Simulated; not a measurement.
Single-point calculation of Cu3Sn

Cu3Sn (8 atoms in the cell), computed with DFT r2SCAN, scalar-relativistic, plane waves, PAW, no spin polarisation.

The structure derives from an entry of the Crystallography Open Database. Figures and captions count atoms from 1; the log counts them from 0 in places.

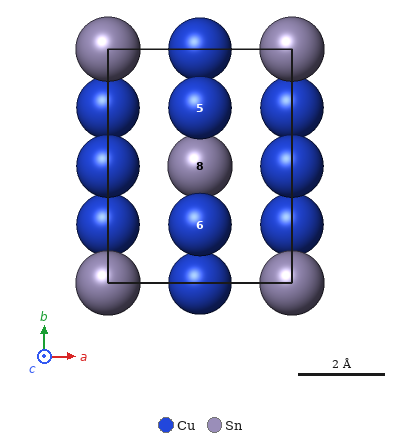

*The structure as given in the input (spheres-only view of the cell of the calculation, along the c axis; atoms are numbered from 1 in the order of the input). An atom can appear more than once, as a periodic image.*

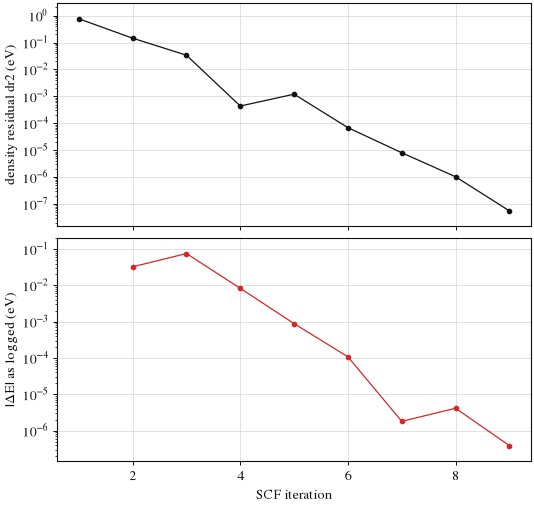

*Convergence of the self-consistent field: density residual dr2 and size of the energy change against the SCF iteration.*

The residual comes down, with one marked jump up, by a factor of about 3, at step 5.

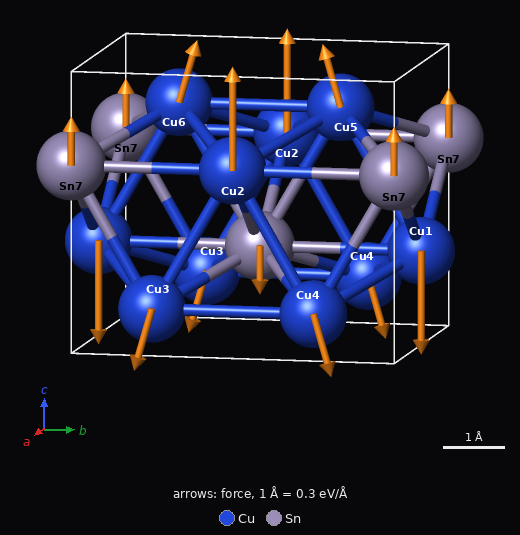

*Forces on the atoms as orange arrows (ball-and-stick view of the cell of the calculation, seen slightly off an axis; atoms are numbered from 1 in the order of the input).*

The largest act on Cu1, Cu2 (0.52 eV/Å); Cu3, Cu4, Cu5, Cu6 (0.33 eV/Å); Sn7, Sn8 (0.25 eV/Å). The geometry is not a stationary point of this energy.

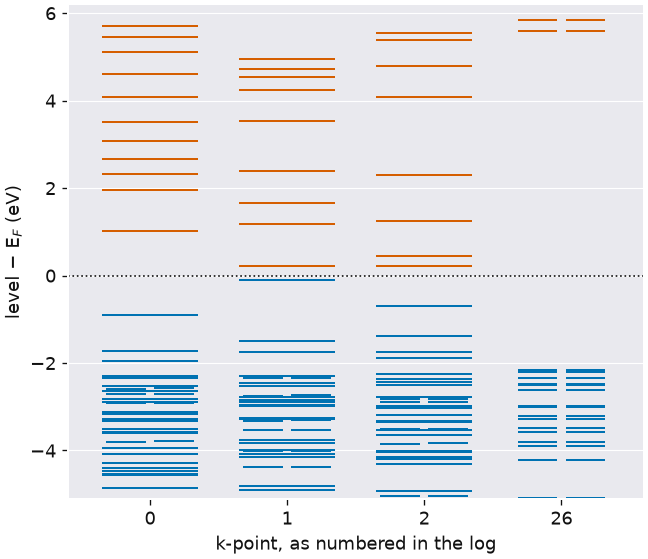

*Kohn–Sham levels near the Fermi level (dotted) at the few k-points that the log prints; levels within 0.02 eV of each other stand side by side.*

The system is metallic on the full mesh.

The input that produced these results follows, with the program's output.

## Input file
```yaml
crystal:
  lattice:
    - [4.32, 0.0, 0.0]
    - [0.0, 5.49, 0.0]
    - [0.0, 0.0, 4.74]
  atoms:
    - { symbol: Cu, position: [0.5, 0.0, 0.333] }
    - { symbol: Cu, position: [0.0, 0.5, 0.667] }
    - { symbol: Cu, position: [0.0, 0.25, 0.167] }
    - { symbol: Cu, position: [0.0, 0.75, 0.167] }
    - { symbol: Cu, position: [0.5, 0.75, 0.833] }
    - { symbol: Cu, position: [0.5, 0.25, 0.833] }
    - { symbol: Sn, position: [0.0, 0.0, 0.667] }
    - { symbol: Sn, position: [0.5, 0.5, 0.333] }
basis:
  ecutwfc: 500
kpoints:
  mp_grid: { grid: [4, 4, 4] }
hamiltonian:
  xc: r2scan
scf:
  occupations: { method: gaussian, width: 0.1 }
output:
  forces: true
  stress: true
  eigenvalues: true
```

Command:
```bash
dft run input.yaml --threads 2 --pin off --max-ram 5120MiB --backend cpu --events-out ev --progress --plain --runs-dir out
```

## Log
```
Engine: dft, aarch64-unknown-linux-gnu
Pseudopotentials: kind: paw
Pseudopotential: Cu, paw, valence charge 19, recommended cutoff 500 eV (meta_gga), Cu.paw
Pseudopotential: Sn, paw, valence charge 14, recommended cutoff 500 eV (meta_gga), Sn.paw
Functional definition: r2SCAN
  parameter k0 = 0.174
  parameter k1 = 0.065
  parameter a1 = 4.9479
  exchange = r2scan_x(k0 = k0, k1 = k1, a1 = a1)
  correlation = r2scan_c
Crystal: 8 atoms, lattice volume = 112.418 Å³
Basis set: ecut = 500 eV, 2843 PW (Γ), exchange–correlation on 128×180×144 points (64 copies of the dense FFT grid, shifted against one another)
Bands: 86, of which v1, the nominal top of the filled ones, is band 71 counted from 1 (70 counted from 0)
Symmetry: 8 space group operations
Space group: Pmmn (ITA 59), of the structure as read, at distance tolerance 4.8e-5 Å
k-points: 27 of 64
Non-local potential: Cu, projectors of the file, l = 0: 3, l = 1: 2, l = 2: 3, l = 3: 1
Non-local potential: Sn, projectors of the file, l = 0: 2, l = 1: 2, l = 2: 2, l = 3: 2
PAW form: soft (Blöchl's): semilocal exchange-correlation on the pseudo side does not see the compensation charge
PAW frozen core: Cu, regenerated for the run's functional (the file was generated under x = pbe(κ = 0.804, μ = 0.2195149727645171), c = pbe(β = 0.06672455060314922))
PAW frozen core: Sn, regenerated for the run's functional (the file was generated under x = pbe(κ = 0.804, μ = 0.2195149727645171), c = pbe(β = 0.06672455060314922))
PAW one-centre angular grid: Cu, 590 points (default); XC on 160 Gauss nodes
PAW one-centre angular grid: Sn, 590 points (default); XC on 249 of its mesh's 2787 points in the sphere
Initial density: superposition of atomic densities (neutral atoms: chi_scale 0, normalization atom), corrected by the library's trained network
Initial wavefunctions: pseudopotential atomic-orbital guess
Functional: x = r2scan, c = r2scan; τ floored in thin density (d = 2e-4 eV/Å³)
SCF iter   1: F=—  HF=-51864.496605 eV  |F-HF|=—  |Δ(HF+E_count)|=         —  Δρ=3.40e-2  dr2=7.63e-1  dr2_τ=8.65e-3  ethr=1.77e-3  ⟨swp⟩=5.3  Hψ=8217  notcnv=0  defer=82
preconditioner: auto → Resta (q_TF=auto, 2.837 Å⁻¹)  ε∞=6.9  [insulator: Δε(μ)=0.167 eV  Ē_g=13.928 eV  σ=0.100 eV  W_gap=0.76  n_scr=38 (ndim 8)  ℏωp=34.0 eV  f_vac=0.000  D(μ)=0.74/eV (n_scr^D=0)  ε∞_Penn≈6.9]
SCF iter   2: F=—  HF=-51864.464130 eV  |F-HF|=—  |Δ(HF+E_count)|=   3.25e-2  Δρ=1.66e-2  dr2=1.45e-1  dr2_τ=6.46e-3  ethr=5.37e-4  ⟨swp⟩=2.0  Hψ=3755  notcnv=0  defer=225
SCF iter   3: F=—  HF=-51864.388513 eV  |F-HF|=—  |Δ(HF+E_count)|=   7.56e-2  Δρ=6.45e-3  dr2=3.39e-2  dr2_τ=2.16e-4  ethr=1.02e-4  ⟨swp⟩=2.6  Hψ=3973  notcnv=0  defer=117
automatic band count: iteration 3 solves 82 bands in place of 86: the levels show a gap, and the empty bands left out lie too high to hold charge; the band table lists the bands solved (type scf.n_extra_bands for more)
SCF iter   4: F=—  HF=-51864.380223 eV  |F-HF|=—  |Δ(HF+E_count)|=   8.29e-3  Δρ=8.19e-4  dr2=4.39e-4  dr2_τ=1.49e-5  ethr=2.39e-5  ⟨swp⟩=1.1  Hψ=2568  notcnv=0  defer=113
SCF iter   5: F=—  HF=-51864.381109 eV  |F-HF|=—  |Δ(HF+E_count)|=   8.86e-4  Δρ=1.31e-3  dr2=1.21e-3  dr2_τ=6.82e-6  ethr=3.09e-7  ⟨swp⟩=2.0  Hψ=4014  notcnv=0  defer=113
SCF iter   6: F=—  HF=-51864.381002 eV  |F-HF|=—  |Δ(HF+E_count)|=   1.08e-4  Δρ=3.40e-4  dr2=6.91e-5  dr2_τ=1.40e-6  ethr=3.09e-7  ⟨swp⟩=2.0  Hψ=4014  notcnv=0  defer=113
SCF iter   7: F=—  HF=-51864.381000 eV  |F-HF|=—  |Δ(HF+E_count)|=   1.80e-6  Δρ=8.79e-5  dr2=8.11e-6  dr2_τ=1.48e-7  ethr=4.87e-8  ⟨swp⟩=2.0  Hψ=2976  notcnv=0  defer=113
SCF iter   8: F=—  HF=-51864.381004 eV  |F-HF|=—  |Δ(HF+E_count)|=   4.13e-6  Δρ=3.05e-5  dr2=1.04e-6  dr2_τ=9.35e-9  ethr=5.71e-9  ⟨swp⟩=2.0  Hψ=3082  notcnv=0  defer=113
SCF iter   9: F=-51864.381004 eV  HF=-51864.381004 eV  |F-HF|=4.04e-8  |Δ(HF+E_count)|=   3.86e-7  Δρ=7.39e-6  dr2=5.63e-8  dr2_τ=7.76e-10  ethr=7.04e-11  ⟨swp⟩=7.6  Hψ=10857  notcnv=0
SCF 1 converged in 9 iterations: F = -51864.381004 eV  dr2 = 5.63e-8
  greatest PAW one-centre occupation: 1.000 electrons in one spin orbital (limit 2), on the Cu atom at site 1 (counted from 0), in its partial waves of l = 0
SCF converged after 9 iterations
Free energy (F): -51864.381004 eV
Harris-Foulkes:  -51864.381004 eV  (|F-HF|=4.04e-8)
Internal energy: -51864.377653 eV  (E = F + TS)
E sigma→0 (E₀):  -51864.379329 eV
Entropy (-TS):   -0.003351 eV (-0.419 meV/atom)
Fermi energy:    16.185965 eV
--- Per-component energies (eV) ---
  E_band       = -2433.729810
  E_kinetic    = 2176.434475
  E_local      = -27328.657338  (includes V_loc(G=0)·N_el)
  E_nonlocal   = 2326.815962
  E_hartree    = 12498.949823
  E_xc         = -1249.464728
  E_vxc        = -954.000011  (∫ρ·V_xc dr)
  E_paw        = -18412.389592  (= ΣΔE_a)
  E_vpaw       = -3719.015304  (= ΣTr[D̂ρ^β])
  E_aug_tail   = 0.000907  (compensation charges beyond the density's cutoff)
  E_vtau       = 66.801862  (kinetic-family band-sum trace: ∫τ·v_τ [+ j·A + Jᵃ·Aᵃ] dr)
  E_ewald      = -21875.731153
  E_core_change = -0.336008  (= ΣΔE_core)
  E_smearing   = -0.003351  (= −TS)
  E_closure    = 0.000000  (closes the sum)
  Σ components = -51864.381004   (vs F -51864.381004, Δ=0.00e0)
--- Forces (eV/Å), atoms counted from 1 ---
  atom   1  Cu     0.00000000     0.00000000    -0.52490533
  atom   2  Cu     0.00000000     0.00000000     0.52490533
  atom   3  Cu     0.00000000    -0.09180201    -0.31662213
  atom   4  Cu     0.00000000     0.09180201    -0.31662213
  atom   5  Cu     0.00000000    -0.09180201     0.31662213
  atom   6  Cu     0.00000000     0.09180201     0.31662213
  atom   7  Sn     0.00000000     0.00000000     0.24798211
  atom   8  Sn     0.00000000     0.00000000    -0.24798211
  max |Σ_I F_I| component: 5.55e-17 eV/Å
--- Stress (GPa, compression-positive) ---
       -1.567979       0.000000       0.000000
        0.000000       1.093646       0.000000
        0.000000       0.000000      -1.193560
  P = ⅓ Tr σ = -0.5560 GPa (-5.560 kbar)
--- Band table (eV; the first three rows and the last of 27) ---
  k-point 0: bands = ["-100.5694", "-100.5667", "-100.5660", "-100.5643", "-100.5625", "-100.5614", "-56.4422", "-56.4315", "-56.4253", "-56.4244", "-56.4169", "-56.4160", "-56.4110", "-56.4075", "-56.4038", "-56.4031", "-56.4021", "-56.3990", "-56.3717", "-56.3637", "-56.3580", "-56.3506", "-56.3400", "-56.3393", "-6.0841", "-6.0766", "-6.0558", "-6.0554", "-6.0522", "-6.0458", "-6.0407", "-6.0314", "-6.0302", "-6.0232", "4.2998", "7.8884", "9.7707", "11.0672", "11.3228", "11.6150", "11.6575", "11.7236", "11.7811", "11.9094", "12.0955", "12.2411", "12.3744", "12.3936", "12.5810", "12.6087", "12.6698", "12.8591", "12.9117", "13.0289", "13.0763", "13.2653", "13.2691", "13.2988", "13.3682", "13.4687", "13.4845", "13.5372", "13.6013", "13.6145", "13.6557", "13.8506", "13.8813", "14.2209", "14.4653", "15.2749", "17.1934", "18.1501", "18.5071", "18.8513", "19.2575", "19.6944", "20.2642", "20.7854", "21.2881", "21.6498", "21.8974", "23.9833"]
  k-point 1: bands = ["-100.5691", "-100.5667", "-100.5663", "-100.5643", "-100.5624", "-100.5615", "-56.4415", "-56.4315", "-56.4261", "-56.4231", "-56.4171", "-56.4166", "-56.4118", "-56.4110", "-56.4037", "-56.4018", "-56.3986", "-56.3982", "-56.3717", "-56.3649", "-56.3580", "-56.3511", "-56.3400", "-56.3393", "-6.0820", "-6.0762", "-6.0563", "-6.0554", "-6.0475", "-6.0452", "-6.0394", "-6.0350", "-6.0330", "-6.0237", "4.7023", "7.5395", "9.9349", "10.1614", "11.2876", "11.3671", "11.7978", "11.8079", "12.0403", "12.0955", "12.1782", "12.1794", "12.2059", "12.3476", "12.4309", "12.6507", "12.6549", "12.8568", "12.8734", "12.8981", "12.9351", "13.2129", "13.2346", "13.2889", "13.3356", "13.4006", "13.4419", "13.4496", "13.6528", "13.7234", "13.8361", "13.8483", "13.8915", "14.4328", "14.6800", "16.0781", "16.4084", "17.3589", "17.8398", "18.5716", "19.7238", "20.4227", "20.7270", "20.9158", "21.1445", "22.4932", "23.0238", "24.5443"]
  k-point 2: bands = ["-100.5687", "-100.5667", "-100.5666", "-100.5643", "-100.5621", "-100.5618", "-56.4408", "-56.4315", "-56.4270", "-56.4216", "-56.4175", "-56.4165", "-56.4151", "-56.4111", "-56.4042", "-56.4002", "-56.3976", "-56.3967", "-56.3715", "-56.3665", "-56.3579", "-56.3515", "-56.3400", "-56.3392", "-6.0798", "-6.0758", "-6.0571", "-6.0543", "-6.0445", "-6.0418", "-6.0406", "-6.0393", "-6.0349", "-6.0241", "5.4616", "6.6037", "9.6483", "11.0377", "11.1365", "11.1497", "11.2482", "11.8742", "11.9846", "12.0319", "12.1519", "12.1772", "12.3353", "12.3459", "12.5332", "12.6468", "12.6738", "12.6865", "12.8397", "12.8689", "12.9870", "13.1479", "13.1943", "13.3029", "13.3036", "13.3592", "13.3637", "13.4101", "13.6836", "13.7450", "13.8281", "13.9321", "14.2964", "14.4399", "14.8005", "15.4819", "16.4115", "16.6226", "17.4426", "18.4905", "20.2776", "20.9691", "21.5645", "21.7416", "22.4928", "22.8804", "23.2659", "23.6613"]
  k-point 26: bands = ["-100.5663", "-100.5663", "-100.5663", "-100.5663", "-100.5625", "-100.5625", "-56.4330", "-56.4330", "-56.4273", "-56.4273", "-56.4138", "-56.4138", "-56.4109", "-56.4109", "-56.4098", "-56.4098", "-56.3970", "-56.3970", "-56.3661", "-56.3661", "-56.3478", "-56.3478", "-56.3473", "-56.3473", "-6.0630", "-6.0630", "-6.0524", "-6.0524", "-6.0437", "-6.0437", "-6.0403", "-6.0403", "-6.0319", "-6.0319", "7.4408", "7.4408", "9.7136", "9.7136", "10.3259", "10.3259", "11.1077", "11.1077", "11.9708", "11.9708", "12.2984", "12.2984", "12.3775", "12.3775", "12.6099", "12.6099", "12.6958", "12.6958", "12.9102", "12.9102", "12.9786", "12.9786", "13.1803", "13.1803", "13.2093", "13.2093", "13.5644", "13.5644", "13.6759", "13.6759", "13.7129", "13.7129", "13.8363", "13.8363", "13.9768", "13.9768", "14.0190", "14.0190", "21.7859", "21.7859", "22.0391", "22.0391", "23.0467", "23.0467", "23.3613", "23.3613", "25.3618", "25.3618"]
```

## Results in brief

- outcome: converged
- space group (tolerance 0.01 Å): Pmmn (59)
- electrons treated: 142
- free energy: −51864.3810 eV
- Fermi energy: 16.186 eV
- gap on the k-point mesh: none (metallic)
- pressure: −0.56 GPa
- largest force (length of the vector): 0.525 eV/Å
- hardware: 2 threads of Arm Neoverse V2, 24 GiB of memory available, shared host
- wall time: 17 s (CPU time 35 s)
- peak memory: 0.76 GiB
